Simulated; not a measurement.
# Single-point calculation of LiGa4O6 (charge +1)

LiGa4O6 (defect cell, 11 atoms in the cell, total charge +1), computed with DFT PBE, scalar-relativistic, plane waves, PAW, PAW set soft_1, no spin polarisation.

The structure derives from an entry of the Crystallography Open Database. Figures and captions count atoms from 1; the log counts them from 0 in places.

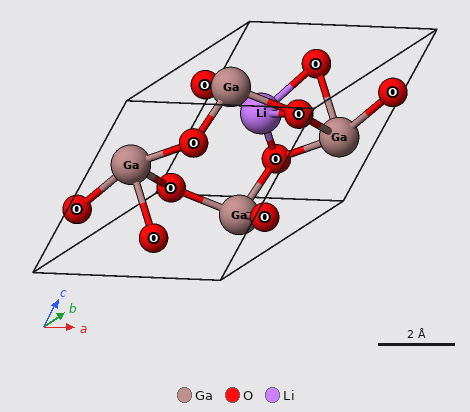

Fig. 1: The structure as given in the input (ball-and-stick view of the reduced cell, seen at an oblique angle).

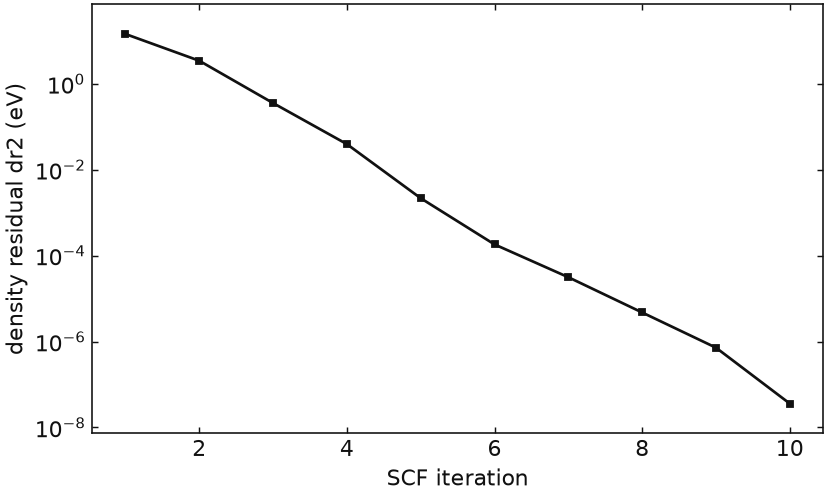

Fig. 2: Convergence of the self-consistent field: density residual dr2 against the SCF iteration. The residual falls at every step.

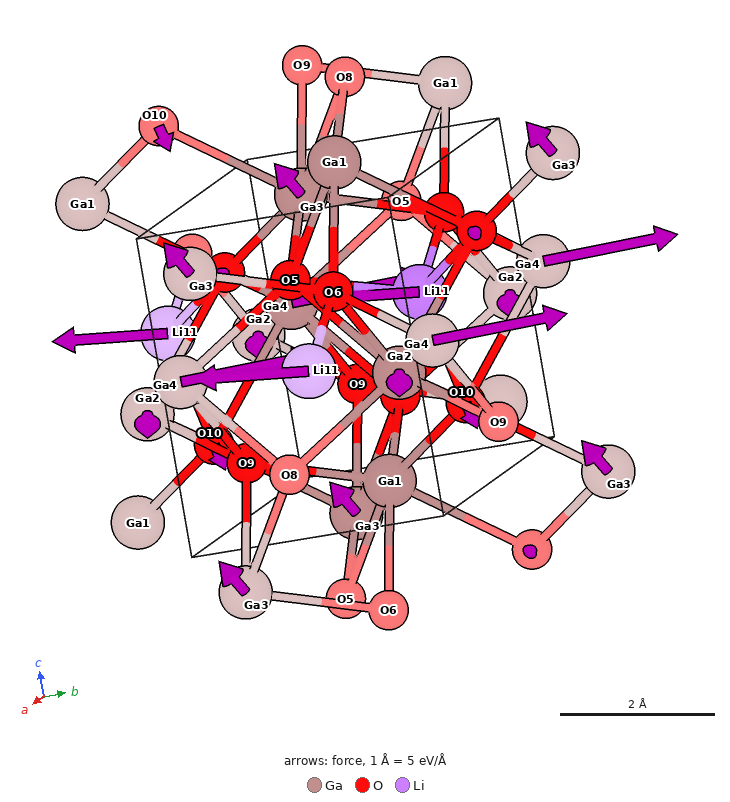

Fig. 3: Forces on the atoms as pink arrows (ball-and-stick view of the reduced cell, seen slightly off an axis; neighbours outside the cell are drawn fainter; atoms are numbered from 1 in the order of the input); the smallest are left out. The largest act on Ga4 (9.01 eV/Å); Li11 (7.63 eV/Å); Ga3 (2.89 eV/Å). The geometry is not a stationary point of this energy.

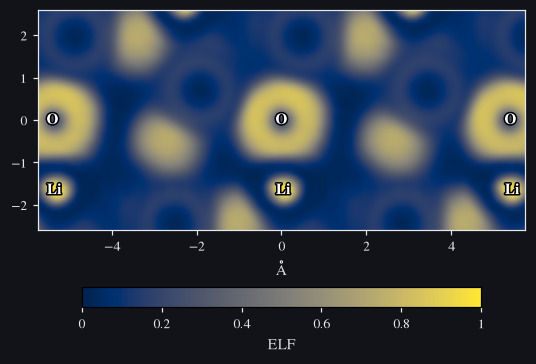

Fig. 4: ELF on the (100) plane of the calculation cell. Li–O (1.66 Å): the ELF is about 0.60 at the midpoint. The strong features right at Li lie inside the PAW spheres (semicore, d or f shells) and say nothing about bonding. Core electrons are frozen (PAW), so the fields are smoothed inside the atomic spheres.

The input that produced these results follows, with the program's output.

## The input
```yaml
crystal:
  lattice:
    - [2.528958703, 1.460094988, 4.5415561625]
    - [-2.528958703, 1.460094988, 4.5415561625]
    - [0.0, -2.9201899759, 4.5415561625]
  atoms:
    - { symbol: Ga, position: [0.3558617343, 0.3558617343, 0.3558617343] }
    - { symbol: Ga, position: [0.1441382657, 0.1441382657, 0.1441382657] }
    - { symbol: Ga, position: [0.6441382657, 0.6441382657, 0.6441382657] }
    - { symbol: Ga, position: [0.8558617343, 0.8558617343, 0.8558617343] }
    - { symbol: O, position: [0.5531099424, 0.9468900576, 0.25] }
    - { symbol: O, position: [0.25, 0.5531099424, 0.9468900576] }
    - { symbol: O, position: [0.9468900576, 0.25, 0.5531099424] }
    - { symbol: O, position: [0.4468900576, 0.0531099424, 0.75] }
    - { symbol: O, position: [0.75, 0.4468900576, 0.0531099424] }
    - { symbol: O, position: [0.0531099424, 0.75, 0.4468900576] }
    - { symbol: Li, position: [0.2234138401, 0.7765237825, 0.5864224083] }
total_charge: 1
basis:
  ecutwfc: 420
kpoints:
  mp_grid: { grid: [6, 6, 6] }
hamiltonian:
  xc: pbe
  pseudopotentials: { kind: paw, paw: { folder: soft_1 } }
scf:
  occupations: { method: gaussian, width: 0.05 }
output:
  forces: true
  stress: true
  eigenvalues: true
  write_density: true
  write_potential: true
  elf: true
  volumetric_format: npy
```

Command:
```bash
dft run input.yaml --threads 4 --pin off --max-ram 8192MiB --backend cpu --events-out ev --progress --plain --runs-dir out
```

## Output
```
Engine: dft, aarch64-unknown-linux-gnu
Pseudopotentials: kind: paw
Pseudopotential: Ga, paw, valence charge 13, recommended cutoff 420 eV (normal), [file]
Pseudopotential: O, paw, valence charge 6, recommended cutoff 420 eV (normal), [file]
Pseudopotential: Li, paw, valence charge 3, recommended cutoff 420 eV (normal), [file]
Functional definition: PBE
  parameter kappa = 0.804
  parameter beta = 0.06672455060314922
  exchange = pbe_x(kappa = kappa, mu = beta*pi^2/3)
  correlation = pbe_c(beta = beta)
Crystal: 11 atoms, lattice volume = 100.619 Å³
Basis set: ecut = 420 eV, 1929 PW (Γ), exchange–correlation on 80×80×80 points (8 copies of the dense FFT grid, shifted against one another)
Bands: 56, of which v1, the nominal top of the filled ones, is band 45 counted from 1 (44 counted from 0)
Symmetry: 1 space group operations
Space group: P1 (ITA 1), of the structure as read, at distance tolerance 4.7e-5 Å
k-points: 112 of 216 (time reversal used)
Non-local potential: Ga, projectors of the file, l = 0: 2, l = 1: 2, l = 2: 3, l = 3: 1
Non-local potential: O, projectors of the file, l = 0: 2, l = 1: 2, l = 2: 1
Non-local potential: Li, projectors of the file, l = 0: 3, l = 1: 2, l = 2: 1
PAW form: soft (Blöchl's): semilocal exchange-correlation on the pseudo side does not see the compensation charge
PAW one-centre angular grid: Ga, 590 points (default); XC on 64 Gauss nodes
PAW one-centre angular grid: O, 110 points (default); XC on 64 Gauss nodes
PAW one-centre angular grid: Li, 110 points (default); XC on 96 Gauss nodes
Initial density: superposition of atomic densities (chi_scale 0.1, normalization cell, long waves kept (reshape's long-wave potential 0.02 eV rms))
Initial wavefunctions: pseudopotential atomic-orbital guess
Functional: x = pbe(κ = 0.804, μ = 0.2195149727645171), c = pbe(β = 0.06672455060314922)
SCF iter   1: F=—  HF=-18759.895599 eV  |F-HF|=—  |Δ(HF+E_count)|=         —  Δρ=1.69e-1  dr2=1.45e1  ethr=3.10e-3  ⟨swp⟩=5.4  Hψ=22666  notcnv=0  defer=26
preconditioner: auto → Resta (q_TF=auto, 2.678 Å⁻¹)  ε∞=4.1  [insulator: Δε(μ)=2.459 eV  Ē_g=19.714 eV  σ=0.050 eV  W_gap=1.00  n_scr=26 (ndim 8)  ℏωp=34.7 eV  f_vac=0.000  D(μ)=0.00/eV (n_scr^D=0)  ε∞_Penn≈4.1]
SCF iter   2: F=—  HF=-18754.798878 eV  |F-HF|=—  |Δ(HF+E_count)|=    5.10e0  Δρ=7.49e-2  dr2=3.46e0  ethr=3.10e-3  ⟨swp⟩=2.3  Hψ=12414  notcnv=0  defer=678
SCF iter   3: F=—  HF=-18753.292501 eV  |F-HF|=—  |Δ(HF+E_count)|=    1.51e0  Δρ=2.22e-2  dr2=3.58e-1  ethr=3.10e-3  ⟨swp⟩=2.2  Hψ=10423  notcnv=0  defer=678
SCF iter   4: F=—  HF=-18753.085484 eV  |F-HF|=—  |Δ(HF+E_count)|=   2.07e-1  Δρ=7.20e-3  dr2=3.96e-2  ethr=3.98e-4  ⟨swp⟩=2.1  Hψ=11483  notcnv=0  defer=686
SCF iter   5: F=—  HF=-18753.116072 eV  |F-HF|=—  |Δ(HF+E_count)|=   3.06e-2  Δρ=1.49e-3  dr2=2.18e-3  ethr=4.40e-5  ⟨swp⟩=2.1  Hψ=11165  notcnv=0  defer=680
SCF iter   6: F=—  HF=-18753.116916 eV  |F-HF|=—  |Δ(HF+E_count)|=   8.43e-4  Δρ=4.11e-4  dr2=1.83e-4  ethr=2.42e-6  ⟨swp⟩=2.0  Hψ=10056  notcnv=0  defer=680
SCF iter   7: F=—  HF=-18753.117204 eV  |F-HF|=—  |Δ(HF+E_count)|=   2.88e-4  Δρ=2.19e-4  dr2=3.15e-5  ethr=2.03e-7  ⟨swp⟩=2.0  Hψ=10551  notcnv=0  defer=680
SCF iter   8: F=—  HF=-18753.117189 eV  |F-HF|=—  |Δ(HF+E_count)|=   1.52e-5  Δρ=7.37e-5  dr2=4.76e-6  ethr=3.50e-8  ⟨swp⟩=2.0  Hψ=10341  notcnv=0  defer=680
SCF iter   9: F=—  HF=-18753.117190 eV  |F-HF|=—  |Δ(HF+E_count)|=   7.21e-7  Δρ=2.48e-5  dr2=7.21e-7  ethr=5.29e-9  ⟨swp⟩=2.0  Hψ=9842  notcnv=0  defer=680
SCF iter  10: F=-18753.117191 eV  HF=-18753.117190 eV  |F-HF|=3.64e-8  |Δ(HF+E_count)|=   8.51e-7  Δρ=5.55e-6  dr2=3.60e-8  ethr=1.11e-10  ⟨swp⟩=13.0  Hψ=50878  notcnv=0
SCF 1 converged in 10 iterations: F = -18753.117191 eV  dr2 = 3.60e-8
  greatest PAW one-centre occupation: 1.001 electrons in one spin orbital (limit 2), on the Li atom at site 10 (counted from 0), in its partial waves of l = 0
SCF converged after 10 iterations
Free energy (F): -18753.117191 eV
Harris-Foulkes:  -18753.117190 eV  (|F-HF|=3.64e-8)
Internal energy: -18753.117191 eV  (E = F + TS)
E sigma→0 (E₀):  -18753.117191 eV
Fermi energy:    10.346639 eV
--- Per-component energies (eV) ---
  E_band       = -70.206604
  E_kinetic    = 1475.807351
  E_local      = -6524.659124  (includes V_loc(G=0)·N_el)
  E_nonlocal   = -51.126019
  E_hartree    = 3887.754910
  E_xc         = -679.894724
  E_vxc        = -770.144269  (∫ρ·V_xc dr)
  E_paw        = -9006.840754  (= ΣΔE_a)
  E_vpaw       = -1975.600223  (= ΣTr[D̂ρ^β])
  E_aug_tail   = 0.003943  (compensation charges beyond the density's cutoff)
  E_ewald      = -7854.162773
  E_smearing   = -0.000000  (= −TS)
  E_closure    = 0.000000  (closes the sum)
  E_deformation_potential = 19.514538  (in the stress; not in F)
  Σ components = -18753.117191   (vs F -18753.117191, Δ=0.00e0)
--- Forces (eV/Å), atoms counted from 1 ---
  atom   1  Ga     0.59579640     0.08137392     0.18018824
  atom   2  Ga    -1.28246861     1.71936792    -1.30461104
  atom   3  Ga     1.62271743     0.05405562     2.38788799
  atom   4  Ga    -6.15011682    -6.52017833    -0.87252410
  atom   5  O     -0.05081654    -0.60013028    -0.16914061
  atom   6  O      0.05390797    -0.48594147     0.16285342
  atom   7  O      0.80718396    -0.06268836    -0.33238594
  atom   8  O      0.04016527     0.00339648     0.05073234
  atom   9  O     -0.09515172     0.15075237     0.00994289
  atom  10  O     -0.43245963     0.06856532    -1.84511128
  atom  11  Li     4.89124348     5.59143459     1.73218873
  max |Σ_I F_I| component: 2.06e-5 eV/Å
--- Stress (GPa, compression-positive) ---
       22.637023       8.647304       7.080177
        8.647316      24.977478      -1.177643
        7.080204      -1.177635      19.120750
  P = ⅓ Tr σ = 22.2451 GPa (222.451 kbar)
--- Band table (eV; the first three rows and the last of 112) ---
  k-point 0: bands = ["-35.3586", "-9.5809", "-8.3603", "-8.1017", "-7.8975", "-7.4712", "-7.3324", "-4.0190", "-3.9311", "-3.9123", "-3.7304", "-3.7084", "-3.4827", "-3.4235", "-3.3787", "-3.3427", "-3.2780", "-3.2281", "-3.1529", "-3.1443", "-3.0685", "-3.0582", "-3.0404", "-2.9405", "-2.9102", "-2.4422", "-2.3973", "1.9686", "2.5938", "3.9261", "4.0767", "4.8665", "4.9962", "5.5772", "5.7751", "5.9641", "7.6423", "7.9312", "8.0735", "8.3556", "8.5258", "8.6622", "8.8444", "8.9957", "9.0183", "11.5613", "15.1474", "15.6150", "17.0825", "18.5380", "18.6348", "19.0373", "19.5557", "19.7850", "20.3808", "20.9264"]
  k-point 1: bands = ["-35.3585", "-9.4858", "-8.3913", "-8.1230", "-7.9218", "-7.5061", "-7.3571", "-4.0178", "-3.9313", "-3.9015", "-3.7385", "-3.6902", "-3.4748", "-3.4108", "-3.3735", "-3.3480", "-3.2723", "-3.2278", "-3.1610", "-3.1428", "-3.0806", "-3.0539", "-3.0308", "-2.9555", "-2.9055", "-2.5123", "-2.4535", "2.1024", "2.6312", "3.5028", "4.4008", "4.7208", "5.4621", "5.6843", "6.1606", "6.4230", "7.2041", "7.6965", "7.7749", "8.1759", "8.3061", "8.4956", "8.6820", "8.9738", "9.0354", "12.3658", "15.0633", "15.9021", "16.8155", "17.7934", "18.4878", "19.4803", "19.8607", "20.1433", "20.5146", "20.8630"]
  k-point 2: bands = ["-35.3584", "-9.2316", "-8.5170", "-8.1852", "-7.9598", "-7.5724", "-7.4033", "-4.0176", "-3.9334", "-3.8760", "-3.7347", "-3.6810", "-3.4548", "-3.3877", "-3.3663", "-3.3480", "-3.2726", "-3.2209", "-3.1782", "-3.1371", "-3.1052", "-3.0511", "-2.9980", "-2.9834", "-2.8739", "-2.6747", "-2.5647", "2.4025", "2.9066", "3.0527", "4.4761", "5.1838", "5.7574", "5.9428", "6.4895", "6.7268", "7.0770", "7.3125", "7.5062", "7.7856", "8.0095", "8.2824", "8.4479", "8.9084", "9.0112", "13.7294", "14.9203", "15.7349", "16.2399", "17.7631", "18.3334", "19.6522", "19.7684", "20.3561", "20.6108", "20.9838"]
  k-point 111: bands = ["-35.3586", "-9.0180", "-8.7730", "-8.2032", "-7.9003", "-7.7139", "-7.3352", "-4.0235", "-3.9334", "-3.9109", "-3.7613", "-3.7064", "-3.4171", "-3.3584", "-3.3457", "-3.2898", "-3.2603", "-3.2445", "-3.2080", "-3.1826", "-3.0355", "-3.0176", "-2.9738", "-2.9556", "-2.9248", "-2.6458", "-2.6036", "2.8026", "2.8285", "4.6533", "4.7717", "5.0546", "5.2991", "5.3197", "5.5167", "6.3336", "6.5822", "7.3825", "7.4618", "7.6816", "7.8697", "8.3310", "8.5576", "8.9286", "8.9615", "14.2521", "14.6641", "16.0712", "16.5982", "17.3953", "18.3468", "19.9886", "20.1322", "20.3134", "20.7535", "21.2281"]
```

## Results in brief

| quantity | value |
| --- | --- |
| outcome | converged |
| electrons treated | 90 |
| free energy | −18753.1172 eV |
| Fermi energy | 10.347 eV |
| gap on the k-point mesh | 2.43 eV |
| pressure | 22.25 GPa |
| largest force (length of the vector) | 9.005 eV/Å |
| hardware | 4 threads of Arm Neoverse N1, 98 GiB of memory available, shared host |
| wall time | 55 s (CPU time 3.6 min) |
| peak memory | 0.74 GiB |
